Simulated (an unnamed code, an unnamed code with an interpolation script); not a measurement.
# From a coarse GW mesh to bands everywhere: TiO2 (Anatase)

G0W0 gives levels on a mesh alone; what do the bands of TiO2 (Anatase) look like between the points?

Program: the unnamed code. Level of theory: LDA, Wannier functions and G0W0, plane waves, PAW. Results are calculated unless marked as measured.

**The experiments to reproduce.**

- Gap 3.2 eV: optical gap from Kubelka-Munk analysis; UV-vis diffuse reflectance; powder (commercial anatase powder, bare and with 0.1 wt% metal loading, all similar) (“Insight into the Roles of Metal Loading on CO2 Photocatalytic Reduction Behaviors of TiO2”, 2022, pmc:8839550).

- Gap 3.3 eV: optical gap from Kubelka-Munk plot; UV-vis diffuse reflectance; powder (commercial anatase powder) (“Structure, light absorption properties and photocatalytic activity of carbon-containing titania nanocomposites synthesized via a facile sol–gel method”, 2022, pmc:9404286).

- Gap 3.98 eV: direct quasiparticle gap around Gamma; experiment quoted from earlier work; bulk crystal (anatase, value from earlier experiment) (quoted in “Giant exciton Mott density in anatase TiO2”, 2020, arxiv:2007.10051).

- Gap 3.17 eV: gap from valence band edge and flat band potential; valence-band XPS and Mott-Schottky plots; film (“Enhancement of Titania Photoanode Performance by Sandwiching Copper between Two Titania Layers”, 2020, pmc:7579609).

- Gap 3.87 eV: direct optical gap from Tauc plot; UV-vis absorption, Tauc plot; film (thin TiO2 layer grown by atomic layer deposition) (“Development of 2-in-1 Sensors for the Safety Assessment of Lithium-Ion Batteries via Early Detection of Vapors Produced by Electrolyte Solvents”, 2023, pmc:10251352).

This is a selection; 13 further reports are not listed.

Most raw output is cut from this account.

## Step 1: The structure

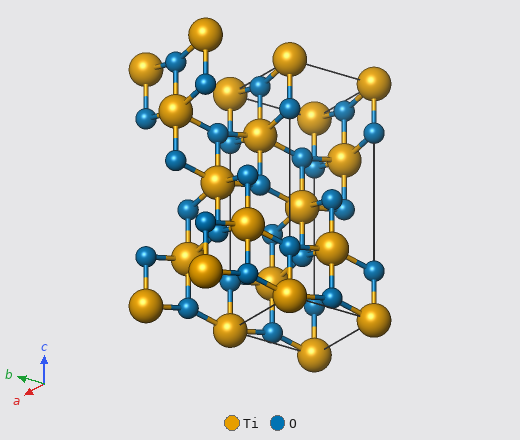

Start, viewed from a free direction; titanium orange, oxygen blue. 1×2×1 cells are drawn. This picture shows the conventional cell, with its axes. Some periodic images of atoms are drawn too.

Structure file:

```cif
data_structure
_symmetry_space_group_name_H-M 'I4_1/amd:1'
_symmetry_Int_Tables_number 141
_cell_length_a 3.7842
_cell_length_b 3.7842
_cell_length_c 9.5146
_cell_angle_alpha 90.000
_cell_angle_beta 90.000
_cell_angle_gamma 90.000
_cell_volume 136.25
loop_
_atom_site_label
_atom_site_type_symbol
_atom_site_symmetry_multiplicity
_atom_site_Wyckoff_symbol
_atom_site_fract_x
_atom_site_fract_y
_atom_site_fract_z
_atom_site_occupancy
Ti1 Ti 4 a 0.00000 0.00000 0.00000 1
O1 O 8 e 0.00000 0.00000 0.20810 1
```

The cell and positions come from the Crystallography Open Database and are kept as given unless a step says otherwise.

## Step 2: LDA bands

Levels along a band path, at the cheap level, show where the edges lie and whether the meshes to come will hold them.

This step: DFT, LDA, plane waves, PAW; PAW set soft_1.

Contents of input.yaml:

```yaml
crystal:
  lattice:
    - [-1.8921, 1.8921, 4.7573]
    - [1.8921, -1.8921, 4.7573]
    - [1.8921, 1.8921, -4.7573]
  atoms:
    - { symbol: Ti, position: [0.0, 0.0, 0.0] }
    - { symbol: Ti, position: [0.75, 0.25, 0.5] }
    - { symbol: O, position: [0.2081, 0.2081, 0.0] }
    - { symbol: O, position: [0.9581, 0.4581, 0.5] }
    - { symbol: O, position: [0.5419, 0.0419, 0.5] }
    - { symbol: O, position: [0.7919, 0.7919, 0.0] }
kpoints:
  mp_grid: { grid: [6, 6, 6] }
  band_path:
    path:
      - [[0.0, 0.0, 0.0], [0.0, 0.0, 0.5], [0.25, 0.25, 0.25], [0.0, 0.5, 0.0], [0.0, 0.0, 0.0], [0.5, 0.5, -0.5], [0.28954641, 0.71045359, -0.28954641]]
      - [[-0.28954641, 0.28954641, 0.28954641], [0.0, 0.0, 0.0]]
      - [[0.0, 0.0, 0.5], [-0.07909283, 0.07909283, 0.5]]
      - [[0.5, 0.5, -0.07909283], [0.5, 0.5, -0.5]]
    npoints: 10
hamiltonian:
  xc: lda
  pseudopotentials: { kind: paw, paw: { folder: soft_1 }, xc_functional: pbe }
scf:
  occupations: { method: fermi_dirac, width: 0.02 }
  n_extra_bands: 36
output:
  eigenvalues: true
  fatbands: true
  write_density: true
  write_potential: true
  elf: true
  volumetric_format: npy
```

Command:

```sh
> dft run input.yaml --threads 3 --pin off --max-ram 92160MiB --backend cuda --events-out ev --progress --plain --runs-dir out --devices 1 --max-vram 13GiB
```

Elapsed: 17 s, on 1 × NVIDIA H100 80GB HBM3 (shared by 6 runs) with 3 threads of AMD EPYC 7R13 (Zen 3), shared host; peak memory 0.92 GiB; 16 s of CPU time.

Numbers from this step:

| Property | Result |
| --- | --- |
| filled bands | 24 |
| gap | 2.017 eV |
| valence top at | k = (0.000, 0.000, 0.450) |
| conduction bottom at | Γ |
| least direct gap | 2.365 eV |

The gap is indirect, with the least direct gap 0.35 eV higher.

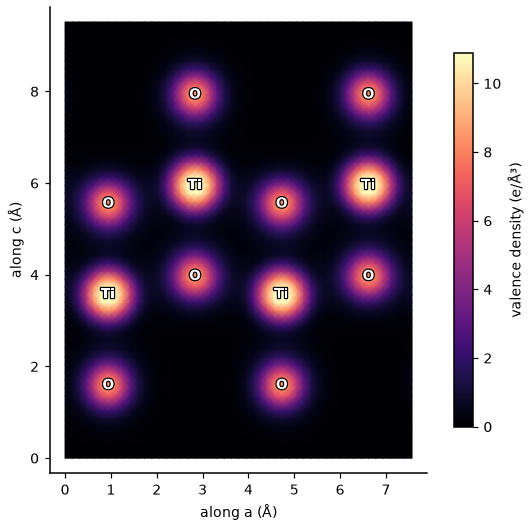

Valence density in the ac plane of the conventional cell at fractional y = 0.000, with atoms of Ti and O within 0.2 Å of it. It is the smooth field of the valence electrons, not physical close to the nuclei. The map starts off the cell's origin, so that atoms lie inside it.

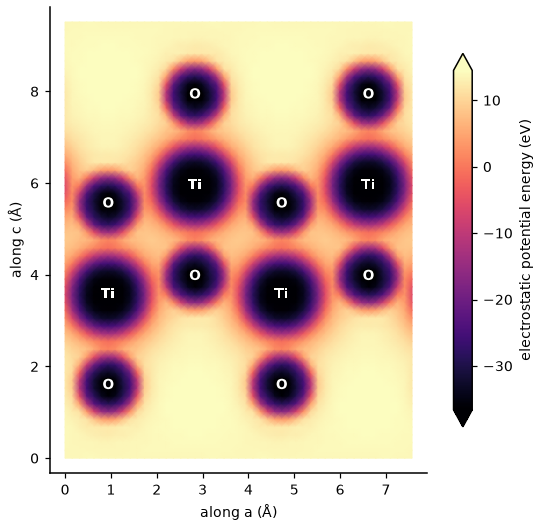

Electrostatic potential energy in the ac plane of the conventional cell at fractional y = 0.000, with atoms of Ti and O within 0.2 Å of it. With pseudopotentials it is smooth inside the atoms' cores, unlike the true potential. The map starts off the cell's origin, so that atoms lie inside it.

## Step 3: Wannier functions (O:2p Ti:3d) on 12×12×12

Localised functions give a small Hamiltonian that interpolates between mesh points at no cost.

This step: maximally localised Wannier functions, LDA, plane waves, PAW; PAW set soft_1.

input.yaml, the sections that differ from step 2:

```yaml
kpoints:
  mp_grid: { grid: [6, 6, 6] }
scf:
  occupations: { method: fixed }
  n_extra_bands: 36
output:
  wannier:
    kmesh: [12, 12, 12]
    projections: [{ species: O, l: p, shell: 2 }, { species: Ti, l: d, shell: 3 }]
    minimise: true
    write_hr: true
    seedname: w
    conv_tol: 1.0e-06
    max_iter: 20000
    stability_check: false
    disentanglement:
      window: [1.94, 15.42]
      frozen_window: [1.94, 11.9]
      conv_tol: 1.0e-08
# crystal, hamiltonian: as in step 2
```

Wall time 37 s (1 × NVIDIA H100 80GB HBM3 (shared by 6 runs) with 3 threads); peak memory 2.2 GiB; 41 s of CPU time.

w.win, one line in 2:

```text
! dft wannier90 interface
! states of the run's bands (counted from 1): 1-35
num_wann  = 22
conv_tol = 1e-6
dis_win_min = 1.94
dis_froz_min = 1.94
dis_num_iter = 10000
guiding_centres = true
write_hr = true
begin unit_cell_cart
                  -1.8921                   1.8921                   4.7573
                   1.8921                   1.8921                  -4.7573

Ti                       0.0                      0.0                      0.0
O                     0.2081                   0.2081                      0.0
O                     0.5419                   0.0419                      0.5
end atoms_frac
mp_grid = 12 12 12
```

This step gave:

* gauge-invariant spread: 16.23 Å²
* diagonal spread: 0.003656 Å²
* off-diagonal spread: 0.3353 Å²
* total spread: 16.57 Å²
* least projectability: 0.5531
* localisation steps: 62
* disentanglement steps: 109
* r.m.s. interpolation error: 4.87e-5 eV
* r.m.s. error near the gap: 4.66e-5 eV

Near the gap the model misses directly solved bands by 0.0 meV r.m.s. and by 0 meV at most in the window tested. This tests the starting bands, not the corrections carried with them.

Wannier functions, by row:

| function | x (Å) | y (Å) | z (Å) | spread (Å²) | nearest atom | distance (Å) |
| --- | --- | --- | --- | --- | --- | --- |
| 1 | 0 | 0 | 2.015 | 0.736 | O3 | 0.035 |
| 2 | 0 | 0 | 1.974 | 0.698 | O3 | 0.006 |
| 3 | 0 | 0 | 1.965 | 0.75 | O3 | 0.015 |
| 4 | 0 | 1.892 | 4.393 | 0.736 | O4 | 0.035 |
| 5 | 0 | 1.892 | 4.344 | 0.75 | O4 | 0.015 |
| 6 | 0 | 1.892 | 4.352 | 0.698 | O4 | 0.006 |
| 7 | 0 | 1.892 | 0.364 | 0.736 | O5 | 0.035 |
| 8 | 0 | 1.892 | 0.405 | 0.698 | O5 | 0.006 |
| 9 | 0 | 1.892 | 0.414 | 0.75 | O5 | 0.015 |
| 10 | 0 | 0 | 7.5 | 0.736 | O6 | 0.035 |
| 11 | 0 | 0 | 7.55 | 0.75 | O6 | 0.015 |
| 12 | 0 | 0 | 7.541 | 0.698 | O6 | 0.006 |
| 13 | 0 | 0 | 0 | 0.883 | Ti1 | 0 |
| 14 | 0 | 0 | 0.042 | 0.759 | Ti1 | 0.042 |
| 15 | 0 | 0 | -0.042 | 0.759 | Ti1 | 0.042 |
| 16 | 0 | 0 | 0 | 0.781 | Ti1 | 0 |
| 17 | 0 | 0 | 0 | 0.736 | Ti1 | 0 |
| 18 | 0 | 1.892 | 2.379 | 0.883 | Ti2 | 0 |
| 19 | 0 | 1.892 | 2.337 | 0.759 | Ti2 | 0.042 |
| 20 | 0 | 1.892 | 2.421 | 0.759 | Ti2 | 0.042 |
| 21 | 0 | 1.892 | 2.379 | 0.781 | Ti2 | 0 |
| 22 | 0 | 1.892 | 2.379 | 0.736 | Ti2 | 0 |

Frozen up to 5.02 eV; above it the model need not follow the bands. The electronic bands at the labelled points (eV, zero at the valence-band top):

| point | band 21 | band 22 | band 23 | band 24 | band 25 | band 26 | band 27 | band 28 |
| --- | --- | --- | --- | --- | --- | --- | --- | --- |
| Γ | -0.77 | -0.77 | -0.48 | -0.48 | 2.02 | 2.78 | 3.93 | 3.93 |
| X | -2.11 | -2.11 | -0.05 | -0.05 | 3.29 | 3.29 | 3.78 | 3.78 |
| P | -1.62 | -1.62 | -0.26 | -0.26 | 3.53 | 3.53 | 3.56 | 3.56 |
| N | -2.00 | -0.98 | -0.85 | -0.64 | 3.16 | 3.49 | 3.52 | 3.62 |
| Γ | -0.77 | -0.77 | -0.48 | -0.48 | 2.02 | 2.78 | 3.93 | 3.93 |
| M | -1.28 | -1.28 | -0.13 | -0.13 | 2.39 | 2.39 | 3.71 | 3.71 |
| S | -1.21 | -0.95 | -0.93 | -0.83 | 3.14 | 3.42 | 3.53 | 3.58 |
| jump to S0 | -1.21 | -0.95 | -0.93 | -0.83 | 3.14 | 3.42 | 3.53 | 3.58 |
| Γ | -0.77 | -0.77 | -0.48 | -0.48 | 2.02 | 2.78 | 3.93 | 3.93 |
| jump to X | -2.11 | -2.11 | -0.05 | -0.05 | 3.29 | 3.29 | 3.78 | 3.78 |
| R | -1.95 | -1.95 | -0.09 | -0.09 | 3.26 | 3.26 | 3.73 | 3.73 |
| jump to G | -1.95 | -1.95 | -0.09 | -0.09 | 3.26 | 3.26 | 3.73 | 3.73 |
| M | -1.28 | -1.28 | -0.13 | -0.13 | 2.39 | 2.39 | 3.71 | 3.71 |

The same for Kohn-Sham, solved directly:

| point | band 21 | band 22 | band 23 | band 24 | band 25 | band 26 | band 27 | band 28 |
| --- | --- | --- | --- | --- | --- | --- | --- | --- |
| Γ | -0.77 | -0.77 | -0.48 | -0.48 | 2.02 | 2.78 | 3.93 | 3.93 |
| X | -2.11 | -2.11 | -0.05 | -0.05 | 3.29 | 3.29 | 3.78 | 3.78 |
| P | -1.62 | -1.62 | -0.26 | -0.26 | 3.53 | 3.53 | 3.56 | 3.56 |
| N | -2.00 | -0.98 | -0.85 | -0.64 | 3.16 | 3.49 | 3.52 | 3.62 |
| Γ | -0.77 | -0.77 | -0.48 | -0.48 | 2.02 | 2.78 | 3.93 | 3.93 |
| M | -1.28 | -1.28 | -0.13 | -0.13 | 2.39 | 2.39 | 3.71 | 3.71 |
| S | -1.21 | -0.95 | -0.93 | -0.83 | 3.14 | 3.42 | 3.53 | 3.58 |
| S0 | -1.21 | -0.95 | -0.93 | -0.83 | 3.14 | 3.42 | 3.53 | 3.58 |
| Γ | -0.77 | -0.77 | -0.48 | -0.48 | 2.02 | 2.78 | 3.93 | 3.93 |
| X | -2.11 | -2.11 | -0.05 | -0.05 | 3.29 | 3.29 | 3.78 | 3.78 |
| R | -1.95 | -1.95 | -0.09 | -0.09 | 3.26 | 3.26 | 3.73 | 3.73 |
| G | -1.95 | -1.95 | -0.09 | -0.09 | 3.26 | 3.26 | 3.73 | 3.73 |
| M | -1.28 | -1.28 | -0.13 | -0.13 | 2.39 | 2.39 | 3.71 | 3.71 |

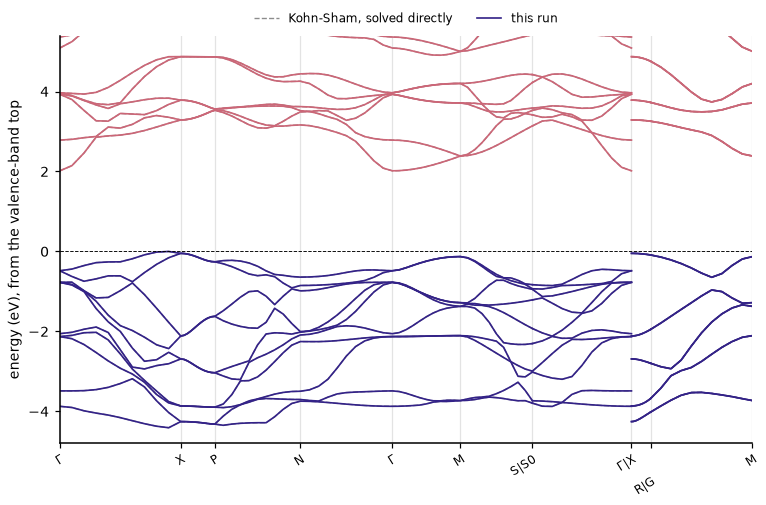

Electronic bands along the path; lines of filled and empty bands in two colours; dashed: Kohn-Sham, solved directly.

## Step 4: G0W0 at every point of the mesh: 6×6×6 mesh, 313 empty bands, screening to 160 eV, PAW set soft_1 files

G0W0 replaces the xc potential by the self-energy, built once from these orbitals. Only a window of levels is corrected, while the sums run over the empty bands that the input names.

This step: G0W0 on LDA, plane waves, PAW; PAW set soft_1.

input.yaml, the sections that differ from step 3:

```yaml
scf:
  occupations: { method: fixed }
gw:
  n_empty_bands: 313
  ecut_chi: 160.0
  qp_bands: [v12, c8]
  screening: { model: contour_deformation }
# crystal, kpoints, hamiltonian: as in step 3
# output: removed
```

Wall time 3.4 min (1 × NVIDIA H100 80GB HBM3 (shared by 6 runs) with 3 threads); peak memory 1.8 GiB.

Numbers from this step:

```yaml
bands_summed: 337
rpa_eps_infinity_on_this_mesh_eigenvalues: 6.215, 6.784, 6.784
plane_waves_in_the_screening_matrix: 309
q_points_in_the_mesh: 216
g0w0_gap_on_the_mesh: 3.678 eV
k_of_the_valence_top: 0, 0, -0.5
k_of_the_conduction_bottom: 0, 0, 0
starting_gap_on_the_mesh: 2.064 eV
z_at_the_valence_top: 0.7065
z_at_the_conduction_bottom: 0.7309
least_direct_g0w0_gap_on_the_computed_points: 4.012 eV
```

The gap on the mesh goes from 2.06 eV to 3.68 eV, a correction of +1.61 eV. Between the two edge states, bare exchange in place of the xc potential would open the gap by 12.69 eV, and correlation takes back 11.07 eV. The start differs from the 2.02 eV found before because this mesh misses an edge.

## Step 5: Interpolating the corrections

A script adds the corrections, carried to the Wannier functions and back, to the LDA levels, along the path and on a 18×18×18 mesh.

| Item | Value |
| --- | --- |
| G0W0 gap over the zone | 3.63 eV |
| conduction bottom at | Γ |
| starting gap over the zone | 2.015 eV |
| least direct G0W0 gap | 3.992 eV |
| G0W0 gap on the mesh | 3.678 eV |
| valence width, start | 4.797 eV |
| valence width, G0W0 | 4.784 eV |
| gap by a rigid shift | 3.629 eV |

(Continued in part 2 of 2.)

[Paths, hosts, dates, memory and timing lines, banners, echoed tables and standing remarks are left out of the program output.]

[Logs are printed without paths, hosts, clocks, repeated set-up lines and the standing remarks that a program may print on its own settings, such as how far it seeks lower states.]

[Runs of the session that timed out or met a known fault of the program may be left out.]

[Hosts, paths, dates, database ids (printed as entryN), source tags and the programs' standing remarks are cut or masked in the printed files.]
